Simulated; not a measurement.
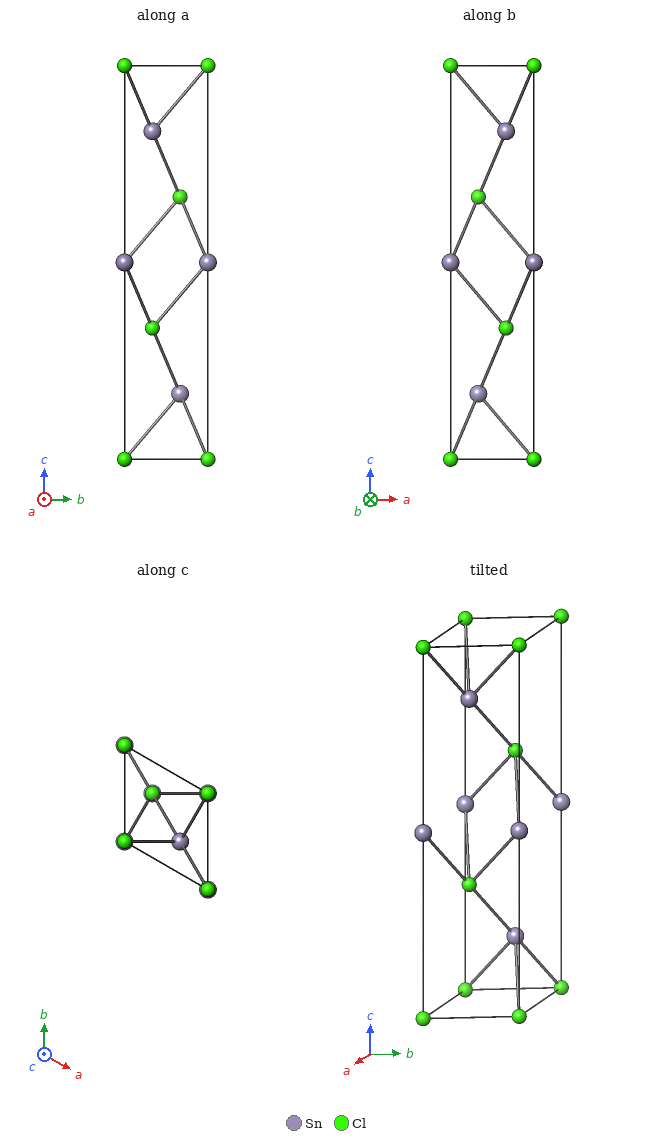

Ball-and-stick representation of a periodic structure, projected along the a axis, along the b axis, along the c axis and slightly off an axis. Thin lines show the conventional unit cell, with boundary atoms drawn in all their periodic places.

Lattice parameters: a = 3.502 Å, b = 3.502 Å, c = 14.322 Å, α = 90.00°, β = 90.00°, γ = 120.00°. Put a along x and b in the xy plane.

### Express the structure as a POSCAR file.

```
Sn Cl
1.0
     3.502    0.000    0.000
    -1.751    3.033    0.000
     0.000    0.000   14.322
Sn Cl
3 3
Direct
  0.6667 0.3333 0.8333
  0.3333 0.6667 0.1667
  0.0000 0.0000 0.5000
  0.0000 0.0000 0.0000
  0.6667 0.3333 0.3333
  0.3333 0.6667 0.6667
```

The cell started as a structure type filled with these elements by a generator (whether the compound takes this form wasn't checked). Earlier steps of the study may have refined or changed the cell and positions. It was set up as input for a calculation with the program.

Cost: the PBE phonon run behind this was stopped at its time limit after 12 min of wall time on one thread of Arm Neoverse V2, with a peak memory of 1.4 GiB. The host was shared, so the time is rough. The program was a development build.
